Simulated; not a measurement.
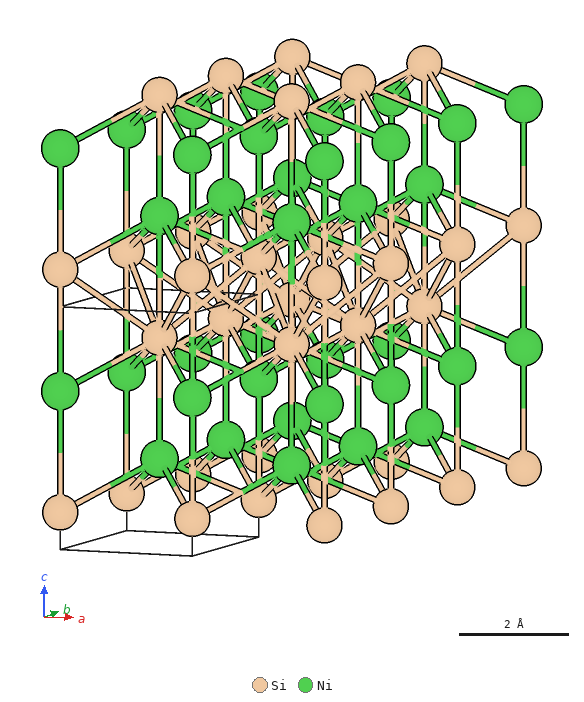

Figure 1. The input geometry (ball-and-stick view of the cell of the calculation, repeated 2 × 3 × 2, seen slightly off an axis).

Run report: NiSi, geometry relaxation (part 1 of 2)

- system: NiSi (Pmmn, 4 atoms in the cell)
- method: DFT r2SCAN, scalar-relativistic, plane waves, PAW, no spin polarisation

The structure derives from a Materials Project entry.

### Input
```yaml
crystal:
  lattice:
    - [2.6418089531, 0.0, 0.0]
    - [0.0, 3.2079963463, 0.0]
    - [0.0, 0.0, 4.5185807479]
  atoms:
    - { symbol: Si, position: [0.0, 0.0, 0.1532995018] }
    - { symbol: Si, position: [0.5, 0.5, 0.8467004982] }
    - { symbol: Ni, position: [0.0, 0.0, 0.652037453] }
    - { symbol: Ni, position: [0.5, 0.5, 0.347962547] }
basis:
  ecutwfc: 500
kpoints:
  mp_grid: { grid: [16, 14, 10] }
hamiltonian:
  xc: r2scan
scf:
  occupations: { method: fermi_dirac, width: 0.1 }
output:
  forces: true
  stress: true
  eigenvalues: true
relax:
  adjacent_minimum: "off"
  f_tol: 0.002
  max_steps: 60
  cell: { stress_tol: 0.022, p_target: 44.0 }
```

Machine: 2 threads of Intel Xeon @ 2.50GHz (Skylake/Cascade Lake), 64 GiB of memory available, shared host.

Launch command:
```bash
dft run input.yaml --threads 2 --pin off --max-ram 5120MiB --backend cpu --events-out ev --progress --plain --runs-dir out
```

### The program's output
```
Engine: dft, x86_64-unknown-linux-gnu
Pseudopotentials: kind: paw
Pseudopotential: Si, paw, valence charge 4, recommended cutoff 500 eV (meta_gga), Si.paw
Pseudopotential: Ni, paw, valence charge 18, recommended cutoff 500 eV (meta_gga), Ni.paw
Functional definition: r2SCAN
  parameter k0 = 0.174
  parameter k1 = 0.065
  parameter a1 = 4.9479
  exchange = r2scan_x(k0 = k0, k1 = k1, a1 = a1)
  correlation = r2scan_c
Crystal: 4 atoms, lattice volume = 38.295 Å³
Basis set: ecut = 500 eV, 963 PW (Γ), exchange–correlation on 80×96×144 points (64 copies of the dense FFT grid, shifted against one another)
Bands: 27, of which v1, the nominal top of the filled ones, is band 22 counted from 1 (21 counted from 0)
Symmetry: 8 space group operations
Space group: Pmmn (ITA 59), of the structure as read, at distance tolerance 3.4e-5 Å
k-points: 432 of 2240
Non-local potential: Si, projectors of the file, l = 0: 2, l = 1: 2, l = 2: 2
Non-local potential: Ni, projectors of the file, l = 0: 3, l = 1: 2, l = 2: 3, l = 3: 1
PAW form: soft (Blöchl's): semilocal exchange-correlation on the pseudo side does not see the compensation charge
PAW frozen core: Si, regenerated for the run's functional (the file was generated under x = pbe(κ = 0.804, μ = 0.2195149727645171), c = pbe(β = 0.06672455060314922))
PAW frozen core: Ni, regenerated for the run's functional (the file was generated under x = pbe(κ = 0.804, μ = 0.2195149727645171), c = pbe(β = 0.06672455060314922))
PAW one-centre angular grid: Si, 302 points (default); XC on 160 Gauss nodes
PAW one-centre angular grid: Ni, 590 points (default); XC on 160 Gauss nodes
Initial density: superposition of atomic densities (neutral atoms: chi_scale 0, normalization atom), corrected by the library's trained network
Initial wavefunctions: pseudopotential atomic-orbital guess
Functional: x = r2scan, c = r2scan; τ floored in thin density (d = 2e-4 eV/Å³)
SCF iter   1: F=—  HF=-12969.454402 eV  |F-HF|=—  |Δ(HF+E_count)|=         —  Δρ=3.60e-2  dr2=4.35e-1  dr2_τ=1.78e-1  ethr=1.77e-3  ⟨swp⟩=5.6  Hψ=50867  notcnv=0
preconditioner: auto → Kerker (q_TF=auto, 2.792 Å⁻¹)  [metal: Δε(μ)=0.022 eV  Ē_g=9.414 eV  σ=0.100 eV  W_gap=0.05  n_scr=16 (ndim 8)  ℏωp=31.8 eV  f_vac=0.000  D(μ)=0.67/eV (n_scr^D=2)]
SCF iter   2: F=—  HF=-12969.597289 eV  |F-HF|=—  |Δ(HF+E_count)|=   1.43e-1  Δρ=2.17e-2  dr2=7.95e-2  dr2_τ=2.50e-3  ethr=9.89e-4  ⟨swp⟩=3.1  Hψ=24017  notcnv=0  defer=45
SCF iter   3: F=—  HF=-12969.575871 eV  |F-HF|=—  |Δ(HF+E_count)|=   2.14e-2  Δρ=8.61e-3  dr2=3.20e-2  dr2_τ=6.84e-5  ethr=1.81e-4  ⟨swp⟩=2.7  Hψ=22501  notcnv=0  defer=45
SCF iter   4: F=—  HF=-12969.570846 eV  |F-HF|=—  |Δ(HF+E_count)|=   5.02e-3  Δρ=2.65e-3  dr2=1.99e-3  dr2_τ=1.95e-5  ethr=7.27e-5  ⟨swp⟩=1.4  Hψ=14095  notcnv=0  defer=42
SCF iter   5: F=—  HF=-12969.570925 eV  |F-HF|=—  |Δ(HF+E_count)|=   7.90e-5  Δρ=1.19e-3  dr2=3.47e-4  dr2_τ=6.52e-6  ethr=4.52e-6  ⟨swp⟩=2.0  Hψ=18264  notcnv=0  defer=41
SCF iter   6: F=—  HF=-12969.570878 eV  |F-HF|=—  |Δ(HF+E_count)|=   4.74e-5  Δρ=5.92e-4  dr2=8.41e-5  dr2_τ=4.66e-7  ethr=7.90e-7  ⟨swp⟩=2.0  Hψ=17595  notcnv=0  defer=41
SCF iter   7: F=—  HF=-12969.570876 eV  |F-HF|=—  |Δ(HF+E_count)|=   1.56e-6  Δρ=1.51e-4  dr2=4.33e-6  dr2_τ=5.52e-8  ethr=1.91e-7  ⟨swp⟩=1.1  Hψ=12138  notcnv=0  defer=41
SCF iter   8: F=—  HF=-12969.570876 eV  |F-HF|=—  |Δ(HF+E_count)|=   8.05e-8  Δρ=1.98e-5  dr2=1.65e-7  dr2_τ=2.27e-9  ethr=9.84e-9  ⟨swp⟩=2.3  Hψ=19502  notcnv=0  defer=41
SCF iter   9: F=-12969.570876 eV  HF=-12969.570876 eV  |F-HF|=9.44e-9  |Δ(HF+E_count)|=   3.95e-9  Δρ=1.12e-5  dr2=3.18e-8  dr2_τ=3.07e-10  ethr=2.27e-10  ⟨swp⟩=5.6  Hψ=49585  notcnv=0
SCF 1 converged in 9 iterations: F = -12969.570876 eV  dr2 = 3.18e-8
  greatest PAW one-centre occupation: 1.001 electrons in one spin orbital (limit 2), on the Ni atom at site 3 (counted from 0), in its partial waves of l = 1
relax step   1: F+E_penalty+E_count = -12969.57087645 eV  Δ(F+E_penalty+E_count) = +0.000e0 eV  max|allowed force component| = 5.938e-2 eV/Å  Δτ_max = 0.0000 Å  P = +44.342 GPa  Ω = 38.295 Å³  (9 SCF iters, dr2 threshold 1.00e-7 eV, accepted)
Crystal: 4 atoms, lattice volume = 38.311 Å³
Initial density: handed on by an earlier stage of this run
Initial wavefunctions: those handed on with the density
iter 1 solved again at ethr=1.35e-8 eV; its pass at ethr=3.10e-3 eV (dr2=5.95e-6 eV) is discarded
SCF iter   1: F=—  HF=-12969.575594 eV  |F-HF|=—  |Δ(HF+E_count)|=         —  Δρ=1.21e-4  dr2=6.24e-6  dr2_τ=8.60e-6  ethr=1.35e-8  ⟨swp⟩=2.0  Hψ=55778  notcnv=0
preconditioner: auto → Kerker (q_TF=auto, 2.792 Å⁻¹)  [metal: Δε(μ)=0.024 eV  Ē_g=9.271 eV  σ=0.100 eV  W_gap=0.06  n_scr=16 (ndim 8)  ℏωp=31.7 eV  f_vac=0.000  D(μ)=0.66/eV (n_scr^D=2)]
SCF iter   2: F=—  HF=-12969.575603 eV  |F-HF|=—  |Δ(HF+E_count)|=   8.90e-6  Δρ=7.89e-5  dr2=3.51e-6  dr2_τ=3.35e-8  ethr=1.35e-8  ⟨swp⟩=2.1  Hψ=18529  notcnv=0
SCF iter   3: F=—  HF=-12969.575602 eV  |F-HF|=—  |Δ(HF+E_count)|=   2.41e-7  Δρ=6.67e-5  dr2=1.38e-6  dr2_τ=9.23e-9  ethr=7.97e-9  ⟨swp⟩=2.0  Hψ=15493  notcnv=0
SCF iter   4: F=-12969.575602 eV  HF=-12969.575602 eV  |F-HF|=8.94e-8  |Δ(HF+E_count)|=   2.86e-7  Δρ=1.05e-5  dr2=1.16e-7  dr2_τ=1.10e-9  ethr=9.09e-10  ⟨swp⟩=4.0  Hψ=50490  notcnv=0
SCF 2 converged in 4 iterations: F = -12969.575602 eV  dr2 = 1.16e-7
relax step   2: F+E_penalty+E_count = -12969.57560202 eV  Δ(F+E_penalty+E_count) = -4.726e-3 eV  max|allowed force component| = 3.379e-2 eV/Å  Δτ_max = 0.0009 Å  P = +44.139 GPa  Ω = 38.311 Å³  energy of the carried Pulay correction = -1.252e-5 eV  (4 SCF iters, dr2 threshold 4.00e-7 eV, accepted)
Crystal: 4 atoms, lattice volume = 38.321 Å³
iter 1 solved again at ethr=2.81e-8 eV; its pass at ethr=3.10e-3 eV (dr2=1.24e-5 eV) is discarded
SCF iter   1: F=—  HF=-12969.578314 eV  |F-HF|=—  |Δ(HF+E_count)|=         —  Δρ=1.31e-4  dr2=1.30e-5  dr2_τ=1.13e-5  ethr=2.81e-8  ⟨swp⟩=2.0  Hψ=55782  notcnv=0
preconditioner: auto → Kerker (q_TF=auto, 2.792 Å⁻¹)  [metal: Δε(μ)=0.030 eV  Ē_g=9.268 eV  σ=0.100 eV  W_gap=0.08  n_scr=16 (ndim 8)  ℏωp=31.7 eV  f_vac=0.000  D(μ)=0.66/eV (n_scr^D=2)]
SCF iter   2: F=—  HF=-12969.578324 eV  |F-HF|=—  |Δ(HF+E_count)|=   9.82e-6  Δρ=7.96e-5  dr2=5.59e-6  dr2_τ=3.57e-8  ethr=2.81e-8  ⟨swp⟩=2.1  Hψ=17324  notcnv=0
SCF iter   3: F=—  HF=-12969.578324 eV  |F-HF|=—  |Δ(HF+E_count)|=   3.27e-7  Δρ=1.43e-4  dr2=4.25e-6  dr2_τ=2.17e-8  ethr=1.27e-8  ⟨swp⟩=2.0  Hψ=16928  notcnv=0
SCF iter   4: F=-12969.578323 eV  HF=-12969.578323 eV  |F-HF|=1.14e-7  |Δ(HF+E_count)|=   7.40e-7  Δρ=1.35e-5  dr2=1.65e-7  dr2_τ=2.76e-9  ethr=3.98e-10  ⟨swp⟩=4.8  Hψ=61810  notcnv=0
SCF 3 converged in 4 iterations: F = -12969.578323 eV  dr2 = 1.65e-7
relax step   3: F+E_penalty+E_count = -12969.57832295 eV  Δ(F+E_penalty+E_count) = -2.721e-3 eV  max|allowed force component| = 2.716e-3 eV/Å  Δτ_max = 0.0012 Å  P = +44.004 GPa  Ω = 38.321 Å³  energy of the carried Pulay correction = -1.977e-5 eV  (4 SCF iters, dr2 threshold 1.75e-7 eV, accepted)
Crystal: 4 atoms, lattice volume = 38.322 Å³
iter 1 solved again at ethr=3.86e-10 eV; its pass at ethr=3.10e-3 eV (dr2=1.70e-7 eV) is discarded
SCF iter   1: F=—  HF=-12969.578523 eV  |F-HF|=—  |Δ(HF+E_count)|=         —  Δρ=2.80e-5  dr2=2.14e-7  dr2_τ=7.35e-7  ethr=3.86e-10  ⟨swp⟩=3.5  Hψ=64856  notcnv=0
SCF iter   2: F=—  HF=-12969.578524 eV  |F-HF|=—  |Δ(HF+E_count)|=   4.92e-7  Δρ=1.49e-5  dr2=3.59e-8  dr2_τ=1.28e-9  ethr=3.86e-10  ⟨swp⟩=2.0  Hψ=21193  notcnv=0
SCF iter   3: F=—  HF=-12969.578524 eV  |F-HF|=—  |Δ(HF+E_count)|=  4.58e-10  Δρ=1.35e-5  dr2=4.39e-8  dr2_τ=2.30e-10  ethr=8.16e-11  ⟨swp⟩=2.8  Hψ=22160  notcnv=0
SCF iter   4: F=—  HF=-12969.578524 eV  |F-HF|=—  |Δ(HF+E_count)|=   3.13e-9  Δρ=2.94e-6  dr2=2.01e-9  dr2_τ=9.60e-11  ethr=8.16e-11  ⟨swp⟩=2.1  Hψ=16520  notcnv=0
SCF iter   5: F=—  HF=-12969.578524 eV  |F-HF|=—  |Δ(HF+E_count)|=  4.89e-10  Δρ=1.85e-6  dr2=8.05e-10  dr2_τ=4.52e-12  ethr=1.05e-12  ⟨swp⟩=5.0  Hψ=48752  notcnv=0
SCF iter   6: F=-12969.578524 eV  HF=-12969.578524 eV  |F-HF|=2.18e-11  |Δ(HF+E_count)|=  2.86e-10  Δρ=2.14e-7  dr2=1.44e-11  dr2_τ=3.24e-13  ethr=1.05e-12  ⟨swp⟩=4.9  Hψ=46555  notcnv=0
SCF 4 converged in 6 iterations: F = -12969.578524 eV  dr2 = 1.44e-11
relax step   4: F+E_penalty+E_count = -12969.57852360 eV  Δ(F+E_penalty+E_count) = -2.006e-4 eV  max|allowed force component| = 1.087e-3 eV/Å  Δτ_max = 0.0001 Å  P = +43.994 GPa  Ω = 38.322 Å³  energy of the carried Pulay correction = -2.031e-5 eV  (6 SCF iters, dr2 threshold 4.61e-10 eV, accepted)
Initial wavefunctions: pseudopotential atomic-orbital guess (no wavefunctions were taken with the density)
iter 1 solved again at ethr=3.26e-7 eV; its pass at ethr=3.10e-3 eV (dr2=1.43e-4 eV) is discarded
SCF iter   1: F=—  HF=-12969.578539 eV  |F-HF|=—  |Δ(HF+E_count)|=         —  Δρ=6.28e-5  dr2=2.68e-8  dr2_τ=1.99e-9  ethr=3.26e-7  ⟨swp⟩=3.0  Hψ=81977  notcnv=0
eigensolver tolerance schedule: the retry pair's looser diagonalisation over-reported the residual by 5344.15 of it (diagonalisation noise at 1.28 of the residual, at the tolerance the schedule requests for it); recorded, not acted on — ethr = c·dr2/N_el stays at c = 1.0e-1
SCF iter   2: F=—  HF=-12969.578544 eV  |F-HF|=—  |Δ(HF+E_count)|=   4.92e-6  Δρ=3.21e-5  dr2=1.02e-8  dr2_τ=4.31e-8  ethr=6.10e-11  ⟨swp⟩=3.1  Hψ=27536  notcnv=0
SCF iter   3: F=—  HF=-12969.578546 eV  |F-HF|=—  |Δ(HF+E_count)|=   1.34e-6  Δρ=8.52e-6  dr2=1.52e-8  dr2_τ=3.43e-10  ethr=2.33e-11  ⟨swp⟩=2.0  Hψ=17933  notcnv=0
SCF iter   4: F=—  HF=-12969.578546 eV  |F-HF|=—  |Δ(HF+E_count)|=   3.16e-9  Δρ=8.16e-7  dr2=1.15e-10  dr2_τ=1.88e-11  ethr=2.33e-11  ⟨swp⟩=2.0  Hψ=16232  notcnv=0
SCF iter   5: F=—  HF=-12969.578546 eV  |F-HF|=—  |Δ(HF+E_count)|=  2.86e-10  Δρ=4.46e-7  dr2=2.49e-11  dr2_τ=2.05e-12  ethr=1.00e-12  ⟨swp⟩=2.0  Hψ=17545  notcnv=0
SCF iter   6: F=-12969.578546 eV  HF=-12969.578546 eV  |F-HF|=1.82e-12  |Δ(HF+E_count)|=  8.91e-11  Δρ=1.60e-7  dr2=3.71e-12  dr2_τ=5.49e-13  ethr=1.00e-12  ⟨swp⟩=6.1  Hψ=59498  notcnv=0
SCF 5 converged in 6 iterations: F = -12969.578546 eV  dr2 = 3.71e-12
relax step   5: F+E_penalty+E_count = -12969.57854557 eV  Δ(F+E_penalty+E_count) = -2.198e-5 eV  max|allowed force component| = 1.082e-3 eV/Å  Δτ_max = 0.0000 Å  P = +43.994 GPa  Ω = 38.322 Å³  stress off target by 1.92e-2 GPa  SCF on the basis re-selected at this cell (its energy is not comparable with the rows above)  (6 SCF iters)
```

Timing: the r2SCAN cell relaxation behind this (4 atoms in its input) took 2.3 min of wall time on 2 threads of Intel Xeon Platinum 8259CL (Skylake/Cascade Lake). The machine was shared, and the program was a development build.
